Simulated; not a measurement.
# MgF2 (P4_2/mnm): Ni_Mg, q = 0, part 2 of 2

How does the lattice of MgF2 (P4_2/mnm) respond to Ni_Mg at charge 0, and which states lie at the filling edge? The model is a cell of 72 host atoms with 1 Mg taken out and 1 Ni put in.

Plane-wave PAW DFT, PBEsol; relaxation and single points of a defect supercell.

So far: The starting structure; Relaxation, PBEsol.

**3. Single point**

Level of this step: plane-wave PAW DFT, PBEsol; single point of a neutral defect supercell on the structure relaxed with PBEsol; PAW set soft_1.

The relaxed structure is kept and the sampling changed to a 2×2×2 shifted mesh. This run also reports how far each state near the gap is spread, and the spin density at the nuclei.

The sampling is now a 2×2×2 shifted mesh.

The input, q0_M2.point/input.yaml:

```yaml
crystal:
  checkpoint: "../q0_M2.relax.run"
  host: checkpoint
basis:
  ecutwfc: 420
  xc_grid: 2
hamiltonian:
  xc: pbesol
  pseudopotentials: { kind: paw, paw: { folder: soft_1 }, xc_functional: pbe }
kpoints:
  mp_grid: { grid: [2, 2, 2], shift: [0.5, 0.5, 0.5] }
magnetization:
  spin_polarized: true
  initial_magnetization: 2
  spin_locking: { lock_magnetization: hard }
scf:
  occupations: { method: fermi_dirac, width: 0.01 }
  max_iter: 80
output:
  forces: true
  eigenvalues: true
  charged_corrections:
    epsilon: [2.03, 2.03, 2.06]
    static_epsilon: [5.73, 5.73, 4.84]
    defect_position: [0.5, 0.5, 0.666667]
  eigenstates: { localisation: true }
  populations: true
  efg: {}
  band_densities: [{ bands: [v1, v1] }, { bands: [c1, c1] }]
  write_density: true
  write_potential: true
  volumetric_format: npy
  elf: true
checkpoint:
  read: "../q0_M2.relax.run"
  write: "../q0_M2.point.run"
  compress: false
  write_wavefunctions: false
  write_every: 100000
```

Run with:

```console
$ dft run input.yaml --threads 4 --pin off --max-ram 15073MiB --backend cpu --events-out ev --progress --plain --runs-dir out
```

Numbers of over 12 decimals in the logs are rounded to 6 here.

The program printed:

```text
[...]
crystal.checkpoint: the structure is that of <dir>, a `relax` run, at its step 4: its result, under pbesol at a charge of 0 e; 72 atoms read, 1 with a starting moment; crystal.structure_sha256 for this input is
[...]
Crystal: 72 atoms, lattice volume = 791.292 Å³
Basis set: ecut = 420 eV, 15483 PW (Γ), exchange–correlation on 128×128×128 points (8 copies of the dense FFT grid, shifted against one another)
Bands: 365, of which v1, the nominal top of the filled ones, is band 292 counted from 1 (291 counted from 0)
Symmetry: 1 space group operations
[...]
k-points: 4 of 8 (time reversal used)
[...]
Stability of the state it starts from, as read at its close in the collinear treatment: not read negative (Ritz values of 1 − χ₀K, real part plus size of imaginary part, from 1.1 to 1.3, by its mixing steps under no symmetry); [...]
Starting moments: Σ|m| = 2 μB on 1 of 72 sites; this step starts from the density that it was given
[...]
iter 1 solved again at ethr=9.34e-9 eV; its pass at ethr=3.10e-3 eV (dr2=5.45e-5 eV) is discarded
[...]
SCF iter   3: F=-88317.926886 eV  HF=-88317.926886 eV  |F-HF|=4.29e-8  |Δ(HF+E_count)|=   9.94e-7  Δρ=2.85e-6 (↑1.92e-6 ↓2.85e-6)  dr2=8.17e-8  dr2_m=5.07e-9  M=2.000 μB ∫|m|=2.085 μB  ethr=1.71e-11  ⟨swp⟩=8.8  Hψ=19599  notcnv=0
SCF 1 converged in 3 iterations: F = -88317.926886 eV  dr2 = 8.17e-8
[...]
SCF converged after 3 iterations
Magnetization: 2.0000 μB (293.0000 up, 291.0000 down)
Absolute magnetization: 2.0803 μB (∫|ρ↑−ρ↓|, with the PAW one-centre terms)
[...]
Per-site moments (μB) at R_I (Å): [(-2.4659854766268086e-6, 0.821302), (9.79518325660382e-7, 0.821113), (4.478282211475416e-5, 0.820960), [... 69 left out ...]
Free energy (F): -88317.926886 eV
[...]
Internal energy: -88317.926886 eV  (E = F + TS)
E sigma→0 (E₀):  -88317.926886 eV
Fermi energy:    5.784210 (↑ 6.951038, ↓ 5.784210) eV
[...]
--- Forces (eV/Å), atoms counted from 1 ---
  atom   1  Mg    -0.00049680    -0.00106346    -0.00024884
  atom   2  Mg     0.00102264    -0.00036046    -0.00059052
  [... 12 atoms left out ...]
  atom  15  F      0.00186680     0.00124503     0.00012780
  [... 12 atoms left out ...]
  atom  28  F     -0.00023610     0.00021537    -0.00028128
  [... 5 atoms left out ...]
  atom  34  F     -0.00042445     0.00013035     0.00061699
  atom  35  F     -0.00034925     0.00037369     0.00067808
  [... 12 atoms left out ...]
  atom  48  F      0.00025468    -0.00062950    -0.00118335
  [... 5 atoms left out ...]
  atom  54  F      0.00052254     0.00033630     0.00035068
  [... 1 atom left out ...]
  atom  56  Mg     0.00011570    -0.00094109     0.00000939
  [... 5 atoms left out ...]
  atom  62  Mg    -0.00037063     0.00127017    -0.00055916
  [... 5 atoms left out ...]
  atom  68  Ni     0.00000191     0.00008069    -0.00011211
  [... 2 atoms left out ...]
  atom  71  F     -0.00158076    -0.00096818    -0.00069353
  [... 1 atom left out ...]
  max |Σ_I F_I| component: 3.33e-5 eV/Å
--- PAW observables at the nuclei: V_zz in 10²¹ V/m², potentials from the cell's mean, atoms counted from 1 ---
  [... 28 lines on atoms farther from the defect left out ...]
  atom  15  F  V_zz =    +7.233429   η = 0.9504   by run symmetry: allowed
            electrostatic potential = -735.464647 V   contact ρ = 3115.174433 e/Å³   contact ρ_s (e/Å³): all electrons +0.459099, valence +0.562635
  [... 24 lines on atoms farther from the defect left out ...]
  atom  28  F  V_zz =    -7.072793   η = 0.7854   by run symmetry: allowed
[...]
atom  34  F  V_zz =    -7.073996   η = 0.7855   by run symmetry: allowed
[...]
atom  35  F  V_zz =    -5.075724   η = 0.3444   by run symmetry: allowed
[...]
atom  48  F  V_zz =    -7.073404   η = 0.7861   by run symmetry: allowed
[...]
atom  54  F  V_zz =    -7.073158   η = 0.7851   by run symmetry: allowed
[...]
atom  56  Mg V_zz =    +0.694933   η = 0.3525   by run symmetry: allowed
[...]
atom  62  Mg V_zz =    +0.695129   η = 0.3521   by run symmetry: allowed
[...]
atom  68  Ni V_zz =    +1.453481   η = 0.5644   by run symmetry: allowed
[...]
atom  71  F  V_zz =    +7.234976   η = 0.9503   by run symmetry: allowed
[...]
--- Band table (eV; the first three rows and the last of 8) ---
[...]
[... further k-points left out ...]
--- Löwdin populations: 72 sites ---
  site symbol       q [e]    m [muB]
     0     Mg      8.3442    -0.0000
     1     Mg      8.3441    -0.0000
  [... 12 atoms left out ...]
    14      F      7.7124     0.0563
  [... 12 atoms left out ...]
    27      F      7.7126     0.0583
  [... 5 atoms left out ...]
    33      F      7.7125     0.0583
    34      F      7.7766     0.0000
  [... 12 atoms left out ...]
    47      F      7.7126     0.0583
  [... 5 atoms left out ...]
    53      F      7.7126     0.0583
  [... 1 atom left out ...]
    55     Mg      8.3445    -0.0001
  [... 5 atoms left out ...]
    61     Mg      8.3445    -0.0001
  [... 5 atoms left out ...]
    67     Ni     16.7290     1.6451
  [... 2 atoms left out ...]
    70      F      7.7124     0.0563
  [... 1 atom left out ...]
  spilling = 0.004241 (of n_electrons = 584.000000)
--- Band densities, each state counted as filled ---
  window                                       electrons  max residual (eV)  cut levels
  bands: [v1, v1]                    1.000000 + 1.000000             8.3e-5           0
  bands: [c1, c1]                    1.000000 + 1.000000             6.6e-5           0
```

The job ended after 2.8 min (4 threads of Arm Neoverse V2, shared host; peak memory 5.4 GiB; 11 min of CPU time).

In the SCF lines HF is the Harris–Foulkes energy and dr2 the Hartree energy of the density residual, in eV; the loop may stop once dr2 is under the threshold and the program's other checks hold. Hψ counts applications of the Hamiltonian.

Under PBEsol at a 2×2×2 shifted mesh the largest force component on this structure is 0.00 eV/Å.

From eigenstates.tsv, first k-point; energies on the run's zero. The participation number counts the atoms that a state is spread over, of 72; bands count from 0.

| spin | band | energy (eV) | occupation | participation | largest share on | share |
| --- | --- | --- | --- | --- | --- | --- |
| down | 285 | 1.972 | 1.00 | 33.0 | F51 | 0.05 |
| down | 286 | 1.979 | 1.00 | 44.9 | F3 | 0.03 |
| down | 287 | 2.186 | 1.00 | 48.4 | F10 | 0.02 |
| down | 288 | 4.756 | 1.00 | 1.2 | Ni68 | 0.91 |
| down | 289 | 4.830 | 1.00 | 1.3 | Ni68 | 0.88 |
| down | 290 | 4.914 | 1.00 | 1.3 | Ni68 | 0.89 |
| down | 291 | 6.654 | 0.00 | 1.5 | Ni68 | 0.82 |
| down | 292 | 6.730 | 0.00 | 1.5 | Ni68 | 0.82 |
| down | 293 | 9.727 | 0.00 | 70.2 | Ni68 | 0.02 |
| down | 294 | 10.912 | 0.00 | 50.7 | Ni68 | 0.05 |
| down | 295 | 10.997 | 0.00 | 56.2 | F47 | 0.02 |
| up | 287 | 2.180 | 1.00 | 48.0 | F10 | 0.02 |
| up | 288 | 3.710 | 1.00 | 1.3 | Ni68 | 0.89 |
| up | 289 | 3.819 | 1.00 | 1.4 | Ni68 | 0.85 |
| up | 290 | 3.893 | 1.00 | 1.4 | Ni68 | 0.85 |
| up | 291 | 4.132 | 1.00 | 2.1 | Ni68 | 0.67 |
| up | 292 | 4.193 | 1.00 | 2.1 | Ni68 | 0.68 |
| up | 293 | 9.710 | 0.00 | 69.4 | Ni68 | 0.03 |
| up | 294 | 10.874 | 0.00 | 47.4 | Ni68 | 0.06 |
| up | 295 | 10.992 | 0.00 | 56.2 | F21 | 0.02 |
| up | 296 | 11.060 | 0.00 | 63.3 | F3 | 0.03 |
| up | 297 | 11.905 | 0.00 | 48.9 | Ni68 | 0.06 |

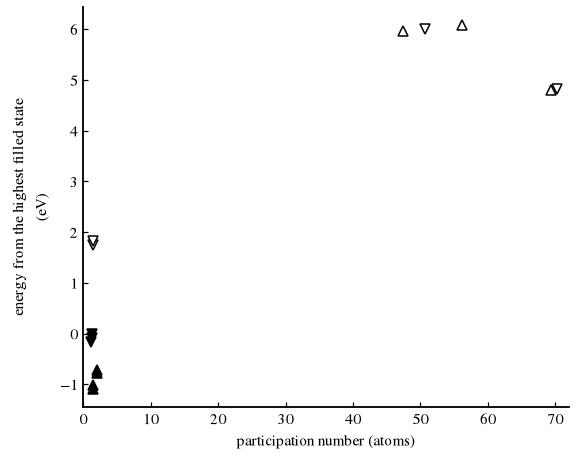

States next to the filling edge at the first k-point: energy against spread. Filled marks are occupied, open marks empty; triangles up and down are the spins.

Under PBEsol at the first k-point of a 2×2×2 shifted mesh, the highest filled state is spin down, spread over 1 of 72 atoms, and the lowest empty one, 1.74 eV above it, is spin down, spread over 1 of 72 atoms.

Valence electrons by atom (Löwdin), nearest atoms first, with the excess over far atoms of the same element, which can also hold differences between inequivalent host sites (the log counts sites from 0):

| atom | distance from the centre (Å) | electrons | excess |
| --- | --- | --- | --- |
| Ni68 | 0.00 | 16.729 | - |
| F15 | 1.99 | 7.712 | -0.064 |
| F71 | 1.99 | 7.712 | -0.064 |
| F54 | 2.01 | 7.713 | -0.064 |
| F34 | 2.01 | 7.713 | -0.064 |
| F48 | 2.01 | 7.713 | -0.064 |
| F28 | 2.01 | 7.713 | -0.064 |
| Mg56 | 3.06 | 8.345 | 0.000 |

The largest moments in the atoms' spheres: Ni68 1.65, F54 0.05, F34 0.05, F28 0.05, F48 0.05, F15 0.04 μB.

Isotropic hyperfine couplings from the contact spin densities (Fermi contact term with core polarisation, no dipolar part), the largest:

| atom | isotope | distance from the centre (Å) | contact spin density (e/Å³) | A (MHz) |
| --- | --- | --- | --- | --- |
| F71 | 19F | 1.99 | 0.459 | 143.1 |
| F15 | 19F | 1.99 | 0.459 | 143.1 |
| F48 | 19F | 2.01 | 0.412 | 128.4 |
| F34 | 19F | 2.01 | 0.412 | 128.4 |
| F54 | 19F | 2.01 | 0.412 | 128.4 |
| F28 | 19F | 2.01 | 0.412 | 128.4 |
| Ni68 | 61Ni | 0.00 | -2.51 | 74.4 |
| F17 | 19F | 4.56 | 0.0148 | 4.6 |
| F69 | 19F | 4.57 | 0.0148 | 4.6 |
| F21 | 19F | 4.67 | 0.00407 | 1.3 |

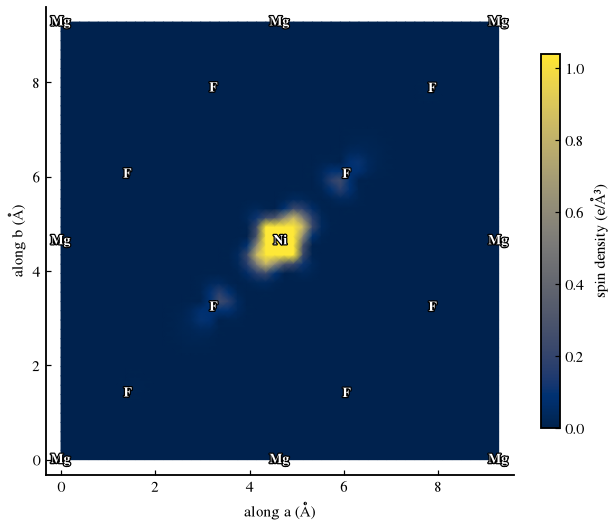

Spin density in the ab plane at fractional z = 0.667, through the centre, with atoms of Mg and F and Ni within 0.45 Å of it.

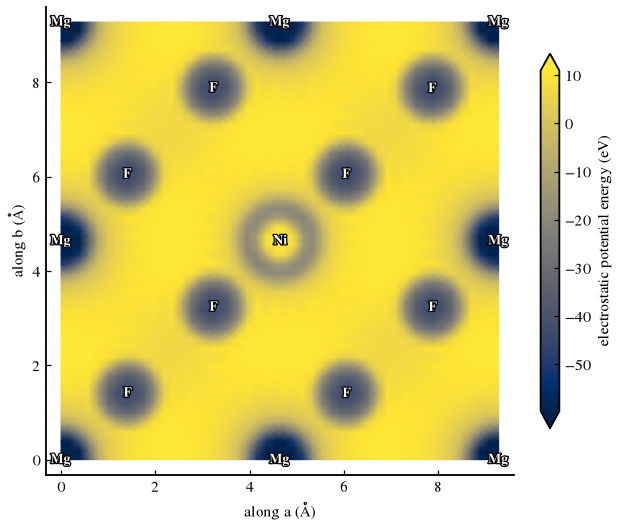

Electrostatic potential energy in the ab plane at fractional z = 0.667, through the centre, with atoms of Mg and F and Ni within 0.45 Å of it. With pseudopotentials it is smooth inside the atoms' cores, unlike the true potential.

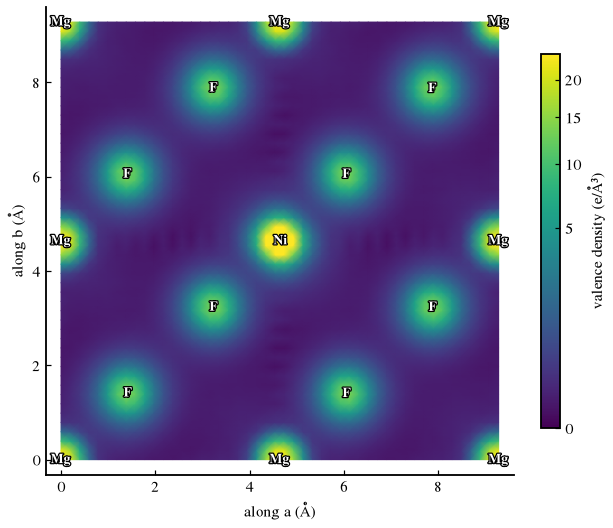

Valence density in the ab plane at fractional z = 0.667, through the centre, with atoms of Mg and F and Ni within 0.45 Å of it. It is the smooth field of the valence electrons, not physical close to the nuclei. The colour scale is stretched toward low values.

From the caveats of place-levels on the PBEsol run of this state at a 2×2×2 shifted mesh, each cut to its opening words:

- charge 0 (2 μB): flagged: stability check not made

**4. What came out**

* charge: 0
* total moment: 2.00 μB, locked in the input
* energy gained in the first finished relaxation of this state as set up: 0.79 eV, from the randomly displaced start
* largest displacement from the ideal sites: 0.01 Å
* neighbours of Ni68: F 1.99, F 1.99, F 2.01, F 2.01, F 2.01, F 2.01 Å
* move of Ni68 off its site: 0.00 Å
* highest filled state at the first k-point: spin down, spread over 1 of 72 atoms
* lowest empty state at the first k-point: 1.74 eV above it, spin down, spread over 1 of 72 atoms
* largest moment in an atom's sphere: 1.65 μB on Ni68
* largest contact hyperfine coupling: 143 MHz (19F, F71)

At charge 0 the cell relaxes by 0.79 eV from its start (a figure that depends in part on that start) in its first finished relaxation; after the last one (PBEsol) atoms stand up to 0.01 Å from the ideal sites; at the first k-point the highest filled state is spread over 1 of 72 atoms and the lowest empty one lies 1.74 eV above it. place-levels (PBEsol) holds charge 0 at 2 μB (lowest) and 0 μB (1.26 eV over the lowest), and puts (+1/0) at 1.15 eV and (0/−1) at 6.05 eV above the valence top, with a gap of 6.89 eV. The energy fell by 0.789 eV from the randomly displaced start; against the sites as typed, F53 ends farthest off, by 0.01 Å, once the mean shift is taken out. Limits: PBEsol makes the gap too small and tends to spread out bound carriers.

[Logs are printed without paths, hosts, clocks, repeated set-up lines and the standing remarks that a program may print on its own settings, such as how far it seeks lower states.]

[Hosts, paths, dates, database ids (printed as entryN), source tags and the programs' standing remarks are cut or masked in the printed files.]

[A defect's name tells the site on which it was built; relaxed atoms can leave that site.]

[For some hosts the program warned that the k-mesh of the response run may be too coarse for force constants and the static dielectric constant; such warnings are not shown here.]
